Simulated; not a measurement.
# PbSe: energies, forces and stress near the listed structure

How do energy, forces, pressure and gap of PbSe change under further strains and shifts, distortions that keep the symmetry, other functionals? Each case is one self-consistent run.

Method: DFT PBE, scalar-relativistic, plane waves, PAW.

1 further run of the same task is left out (set aside as unsound or not needed).

## 1. The system as given

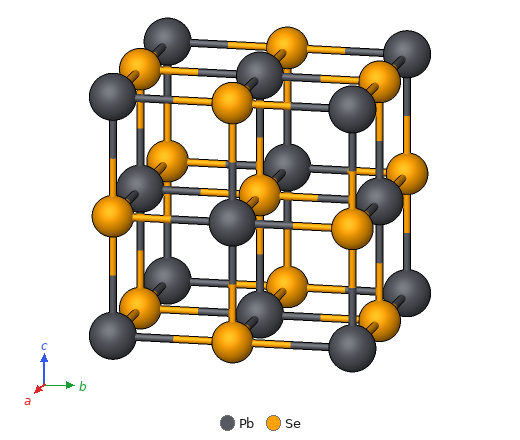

Start, viewed slightly off an axis; lead dark grey, selenium orange. Atoms on the faces are drawn again on the opposite ones. The cell drawn here is the conventional one.

Structure file:

```
Pb Se
1.0
     0.00000    3.06215    3.06215
     3.06215    0.00000    3.06215
     3.06215    3.06215    0.00000
Pb Se
1 1
Direct
  0.00000 0.00000 0.00000
  0.50000 0.50000 0.50000
```

The structure comes from the Crystallography Open Database.

## 2. A distortion that keeps the symmetry

The change: strain xx, yy, zz, yz, xz, xy = -1.0, -1.0, -1.0, +0.0, +0.0, +0.0 %.

Input file input.yaml:

```yaml
crystal:
  lattice:
    - [0.0, 3.032630874, 3.032630874]
    - [3.032630874, 0.0, 3.032630874]
    - [3.032630874, 3.032630874, 0.0]
  atoms:
    - { symbol: Pb, position: [0.0, 0.0, 0.0] }
    - { symbol: Se, position: [0.5, 0.5, 0.5] }
basis:
  ecutwfc: 420
kpoints:
  mp_grid: { grid: [10, 10, 10] }
hamiltonian:
  xc: pbe
scf:
  occupations: { method: gaussian, width: 0.05 }
output:
  forces: true
  stress: true
  eigenvalues: true
  populations: true
  write_density: true
  write_potential: true
  elf: true
  volumetric_format: npy
```

On the command line:

```
$ dft run input.yaml --threads 1 --pin off --max-ram 1331MiB --backend cpu --events-out ev --progress --plain --runs-dir out
```

Log:

```text
Warning: RAYON_NUM_THREADS=1 ignored (pool sized by the plan → 1); use --threads N
Engine: dft, x86_64-unknown-linux-gnu
Pseudopotentials: kind: paw
Pseudopotential: Pb, paw, valence charge 14, recommended cutoff 420 eV (normal), Pb.paw
Pseudopotential: Se, paw, valence charge 16, recommended cutoff 420 eV (normal), Se.paw
Functional definition: PBE
  parameter kappa = 0.804
  parameter beta = 0.06672455060314922
  exchange = pbe_x(kappa = kappa, mu = beta*pi^2/3)
  correlation = pbe_c(beta = beta)
Crystal: 2 atoms, lattice volume = 55.781 Å³
Basis set: ecut = 420 eV, 1067 PW (Γ), exchange–correlation on 60×60×60 points (8 copies of the dense FFT grid, shifted against one another)
Bands: 19, of which v1, the nominal top of the filled ones, is band 15 counted from 1 (14 counted from 0)
Symmetry: 48 space group operations
Space group: Fm-3m (ITA 225), of the structure as read, at distance tolerance 3.8e-5 Å
k-points: 47 of 1000
Non-local potential: Pb, projectors of the file, l = 0: 2, l = 1: 2, l = 2: 2, l = 3: 2
Non-local potential: Se, projectors of the file, l = 0: 2, l = 1: 2, l = 2: 3, l = 3: 1
PAW form: soft (Blöchl's): semilocal exchange-correlation on the pseudo side does not see the compensation charge
PAW one-centre angular grid: Pb, 590 points (default); XC on 64 Gauss nodes
PAW one-centre angular grid: Se, 590 points (default); XC on 64 Gauss nodes
Initial density: superposition of atomic densities (neutral atoms: chi_scale 0, normalization atom), corrected by the library's trained network
Initial wavefunctions: pseudopotential atomic-orbital guess
Functional: x = pbe(κ = 0.804, μ = 0.2195149727645171), c = pbe(β = 0.06672455060314922)
SCF iter   1: F=—  HF=-17376.571507 eV  |F-HF|=—  |Δ(HF+E_count)|=         —  Δρ=5.81e-4  dr2=1.95e-4  ethr=1.77e-3  ⟨swp⟩=5.9  Hψ=4345  notcnv=0
preconditioner: auto → none  [insulator: Δε(μ)=0.192 eV  Ē_g=15.412 eV  σ=0.050 eV  W_gap=0.99  n_scr=14 (ndim 8)  ℏωp=22.2 eV  f_vac=0.017  D(μ)=0.00/eV (n_scr^D=0)  ε∞_Penn≈3.1]
SCF iter   2: F=—  HF=-17376.570563 eV  |F-HF|=—  |Δ(HF+E_count)|=   9.44e-4  Δρ=3.68e-4  dr2=3.92e-5  ethr=6.48e-7  ⟨swp⟩=2.2  Hψ=1998  notcnv=0
SCF iter   3: F=—  HF=-17376.570574 eV  |F-HF|=—  |Δ(HF+E_count)|=   1.17e-5  Δρ=1.89e-4  dr2=9.39e-6  ethr=1.31e-7  ⟨swp⟩=2.0  Hψ=1566  notcnv=0
SCF iter   4: F=—  HF=-17376.570593 eV  |F-HF|=—  |Δ(HF+E_count)|=   1.87e-5  Δρ=5.22e-5  dr2=1.82e-6  ethr=3.13e-8  ⟨swp⟩=2.0  Hψ=1599  notcnv=0
SCF iter   5: F=—  HF=-17376.570592 eV  |F-HF|=—  |Δ(HF+E_count)|=   7.82e-7  Δρ=1.95e-5  dr2=2.46e-7  ethr=6.07e-9  ⟨swp⟩=2.0  Hψ=1339  notcnv=0
SCF iter   6: F=-17376.570592 eV  HF=-17376.570592 eV  |F-HF|=1.93e-8  |Δ(HF+E_count)|=   1.23e-7  Δρ=5.48e-6  dr2=1.56e-8  ethr=3.33e-10  ⟨swp⟩=8.8  Hψ=6177  notcnv=0
SCF 1 converged in 6 iterations: F = -17376.570592 eV  dr2 = 1.56e-8
SCF converged after 6 iterations
Free energy (F): -17376.570592 eV
Harris-Foulkes:  -17376.570592 eV  (|F-HF|=1.93e-8)
Internal energy: -17376.570586 eV  (E = F + TS)
E sigma→0 (E₀):  -17376.570589 eV
Entropy (-TS):   -0.000006 eV (-0.003 meV/atom)
Fermi energy:    9.613487 eV
--- Per-component energies (eV) ---
  E_band       = -414.295359
  E_kinetic    = 407.140756
  E_local      = -3483.207667  (includes V_loc(G=0)·N_el)
  E_nonlocal   = -245.947464
  E_hartree    = 1625.874261
  E_xc         = -326.233247
  E_vxc        = -232.089152  (∫ρ·V_xc dr)
  E_paw        = -12314.663713  (= ΣΔE_a)
  E_vpaw       = -111.932127  (= ΣTr[D̂ρ^β])
  E_aug_tail   = -0.000446  (compensation charges beyond the density's cutoff)
  E_ewald      = -3039.533067
  E_smearing   = -0.000006  (= −TS)
  E_closure    = -0.000000  (closes the sum)
  Σ components = -17376.570592   (vs F -17376.570592, Δ=0.00e0)
--- Forces (eV/Å), atoms counted from 1 ---
  atom   1  Pb    -0.00000000     0.00000000    -0.00000000
  atom   2  Se     0.00000000     0.00000000     0.00000000
  max |Σ_I F_I| component: 1.92e-30 eV/Å
--- Stress (GPa, compression-positive) ---
        4.110531       0.000000       0.000000
       -0.000000       4.110531       0.000000
       -0.000000       0.000000       4.110531
  P = ⅓ Tr σ = 4.1105 GPa (41.105 kbar)
--- Band table (eV; the first three rows and the last of 47) ---
  k-point 0: bands = ["-37.8471", "-37.8471", "-37.8445", "-37.8445", "-37.8445", "-7.4053", "-7.4053", "-7.4053", "-7.4027", "-7.4027", "-4.3491", "3.2361", "7.4780", "7.4780", "7.4780", "14.2604", "14.2604", "14.2604", "15.9470"]
  k-point 1: bands = ["-37.8471", "-37.8471", "-37.8445", "-37.8445", "-37.8445", "-7.4061", "-7.4061", "-7.4049", "-7.4012", "-7.4012", "-4.2691", "2.9463", "7.5057", "7.5057", "7.6878", "13.4709", "13.7665", "13.7665", "15.8085"]
  k-point 2: bands = ["-37.8471", "-37.8471", "-37.8445", "-37.8445", "-37.8445", "-7.4129", "-7.4129", "-7.4040", "-7.3922", "-7.3922", "-4.0408", "2.2560", "7.5878", "7.5878", "8.1488", "12.2165", "12.8387", "12.8387", "15.8021"]
  k-point 46: bands = ["-37.8471", "-37.8470", "-37.8445", "-37.8444", "-37.8444", "-7.5145", "-7.4024", "-7.4010", "-7.3807", "-7.3554", "-2.7784", "1.4288", "4.7853", "5.3262", "8.2507", "11.8267", "14.0629", "14.8161", "16.5335"]
--- Löwdin populations: 2 sites ---
  site symbol       q [e]
     0     Pb     13.5718
     1     Se     16.3714
  spilling = 0.001895 (of n_electrons = 30.000000)
```

Wall time 9.5 s (1 thread of an x86-64 CPU, shared host); peak memory 0.36 GiB.

Per atom:

```csv
atom,Löwdin electrons
Pb1,13.57
Se2,16.37
```

Axes a, b and c in the maps are those of this run's conventional cell (a, b, c = 6.065, 6.065, 6.065 Å).

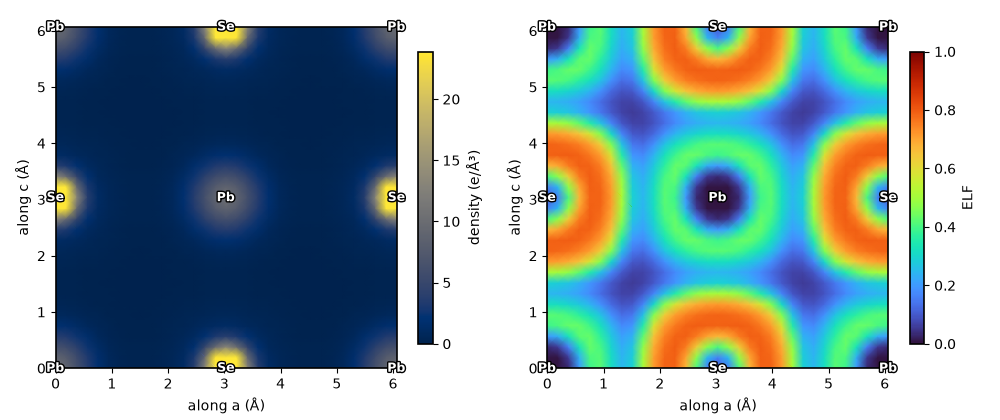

Density (left) and ELF (right) in a lattice plane of the grid's cell (edges 6.07 and 6.07 Å, at 0.000 of the third edge), which holds Pb and Se. Only atoms in the plane are labelled; the density scale stops at 23.89 e/Å³. Both are smooth fields of the valence electrons: close to the nuclei they are not physical.

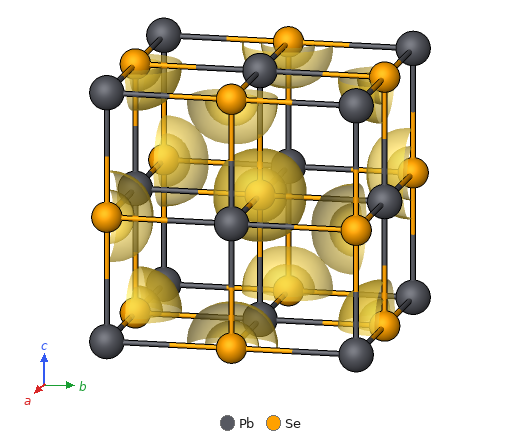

Surface of ELF = 0.74, drawn in one cell.

Outside the cores ELF peaks at 0.80 in the shell around Se, 0.8 Å from Se.

## 3. Changed: dr2_threshold 1.0e-06

input.yaml, as its differences from that of step 2:

```diff
@@ -16,10 +16,6 @@
   occupations: { method: gaussian, width: 0.05 }
+  convergence: { dr2_threshold: 1.0e-06 }
 output:
   forces: true
+  eigenvalues: true
   stress: true
-  eigenvalues: true
-  populations: true
-  write_density: true
-  write_potential: true
-  elf: true
-  volumetric_format: npy
```

On the command line:

```
$ dft run input.yaml --threads 1 --pin off --max-ram 1331MiB --backend cpu --events-out ev --progress --plain --runs-dir out
```

Log, cut to the lines that bear on the results:

```text
Warning: scf.convergence.dr2_threshold = 1e-6 eV is looser than this run's default, which is 1e-7 eV or tighter. The error in the forces grows as the threshold's square root, so leave the key out unless less accurate forces are enough
Warning: output.stress: scf.convergence.dr2_threshold = 1e-6 eV is looser than the 2e-10 eV advised for a printed stress (1e-10 eV for each atom of the cell: 2). What an SCF threshold leaves in a stress goes as its square root, and in the free energy as the threshold itself, and one [...]
Warning: RAYON_NUM_THREADS=1 ignored (pool sized by the plan → 1); use --threads N
[...]
[... 4 set-up lines as earlier in the session ...]
[...]
Crystal: 2 atoms, lattice volume = 55.781 Å³
Basis set: ecut = 420 eV, 1067 PW (Γ), exchange–correlation on 60×60×60 points (8 copies of the dense FFT grid, shifted against one another)
Bands: 19, of which v1, the nominal top of the filled ones, is band 15 counted from 1 (14 counted from 0)
[... 2 set-up lines as earlier in the session ...]
k-points: 47 of 1000
[...]
SCF iter   1: F=—  HF=-17376.571507 eV  |F-HF|=—  |Δ(HF+E_count)|=         —  Δρ=5.81e-4  dr2=1.95e-4  ethr=1.77e-3  ⟨swp⟩=5.9  Hψ=4345  notcnv=0
[...]
SCF iter   6: F=-17376.570592 eV  HF=-17376.570592 eV  |F-HF|=1.95e-8  |Δ(HF+E_count)|=   1.22e-7  Δρ=5.50e-6  dr2=1.58e-8  ethr=8.19e-10  ⟨swp⟩=2.3  Hψ=3485  notcnv=0
[...]
SCF converged after 6 iterations
Free energy (F): -17376.570592 eV
[...]
E sigma→0 (E₀):  -17376.570589 eV
Entropy (-TS):   -0.000006 eV (-0.003 meV/atom)
Fermi energy:    9.613487 eV
[...]
--- Forces (eV/Å), atoms counted from 1 ---
  atom   1  Pb    -0.00000000    -0.00000000    -0.00000000
  atom   2  Se     0.00000000    -0.00000000    -0.00000000
[...]
--- Stress (GPa, compression-positive) ---
        4.110538       0.000000       0.000000
        0.000000       4.110538       0.000000
        0.000000       0.000000       4.110538
  P = ⅓ Tr σ = 4.1105 GPa (41.105 kbar)
--- Band table (eV; the first three rows and the last of 47) ---
  k-point 0: bands = ["-37.8471", "-37.8471", "-37.8445", "-37.8445", "-37.8445", "-7.4053", "-7.4053", "-7.4053", "-7.4027", "-7.4027", "-4.3491", "3.2361", "7.4780", "7.4780", "7.4780", "14.2604", "14.2604", "14.2604", "15.9470"]
[...]
```

Wall time 7.1 s (1 thread of an x86-64 CPU, shared host); peak memory 0.37 GiB.

```csv
run,ending,energy change,pressure (GPa),gap (eV),force (eV/Å),cycles,time
step 2,converged,0,4.1,0.19,0.00,6,9.5 s
variant,converged,0.0 meV/atom,4.1,0.19,0.00,6,7.1 s
```

Energy and cycle count are those of the reference, so the change (convergence setting) left the result and the number of cycles as they were.

## 4. A change within the space group

Against the listed cell: strain xx, yy, zz, yz, xz, xy = +1.6, +1.6, +1.6, +0.0, +0.0, +0.0 %.

Input file input.yaml:

```yaml
crystal:
  lattice:
    - [0.0, 3.1122773955, 3.1122773955]
    - [3.1122773955, 0.0, 3.1122773955]
    - [3.1122773955, 3.1122773955, 0.0]
  atoms:
    - { symbol: Pb, position: [0.0, 0.0, 0.0] }
    - { symbol: Se, position: [0.5, 0.5, 0.5] }
basis:
  ecutwfc: 420
kpoints:
  mp_grid: { grid: [10, 10, 10] }
hamiltonian:
  xc: pbe
scf:
  occupations: { method: gaussian, width: 0.05 }
output:
  forces: true
  stress: true
  eigenvalues: true
  populations: true
```

On the command line:

```
$ dft run input.yaml --threads 1 --pin off --max-ram 1331MiB --backend cpu --events-out ev --progress --plain --runs-dir out
```

Log, cut to the lines that bear on the results:

```text
Warning: RAYON_NUM_THREADS=1 ignored (pool sized by the plan → 1); use --threads N
[...]
[... 4 set-up lines as earlier in the session ...]
[...]
Crystal: 2 atoms, lattice volume = 60.293 Å³
Basis set: ecut = 420 eV, 1243 PW (Γ), exchange–correlation on 60×60×60 points (8 copies of the dense FFT grid, shifted against one another)
Bands: 19, of which v1, the nominal top of the filled ones, is band 15 counted from 1 (14 counted from 0)
[... 1 set-up line as earlier in the session ...]
Space group: Fm-3m (ITA 225), of the structure as read, at distance tolerance 3.9e-5 Å
k-points: 47 of 1000
[...]
SCF iter   1: F=—  HF=-17376.623261 eV  |F-HF|=—  |Δ(HF+E_count)|=         —  Δρ=6.02e-4  dr2=2.60e-4  ethr=1.77e-3  ⟨swp⟩=6.1  Hψ=4346  notcnv=0
[...]
SCF converged after 6 iterations
Free energy (F): -17376.622306 eV
[...]
E sigma→0 (E₀):  -17376.622306 eV
Fermi energy:    8.420458 eV
[...]
--- Forces (eV/Å), atoms counted from 1 ---
  atom   1  Pb    -0.00000000    -0.00000000     0.00000000
  atom   2  Se     0.00000000    -0.00000000    -0.00000000
[...]
--- Stress (GPa, compression-positive) ---
       -0.147764      -0.000000       0.000000
       -0.000000      -0.147764       0.000000
       -0.000000       0.000000      -0.147764
  P = ⅓ Tr σ = -0.1478 GPa (-1.478 kbar)
--- Band table (eV; the first three rows and the last of 47) ---
  k-point 0: bands = ["-38.7932", "-38.7932", "-38.7913", "-38.7913", "-38.7913", "-8.5387", "-8.5387", "-8.5387", "-8.5326", "-8.5326", "-4.9531", "1.8579", "6.5738", "6.5738", "6.5738", "12.8299", "12.8299", "12.8299", "14.8588"]
[...]
--- Löwdin populations: 2 sites ---
  site symbol       q [e]
     0     Pb     13.5387
     1     Se     16.4112
  spilling = 0.001668 (of n_electrons = 30.000000)
```

Wall time 9.4 s (1 thread of an x86-64 CPU, shared host); peak memory 0.37 GiB.

Per atom:

```csv
atom,Löwdin electrons
Pb1,13.54
Se2,16.41
```

(Part 1 of 2 ends here.)
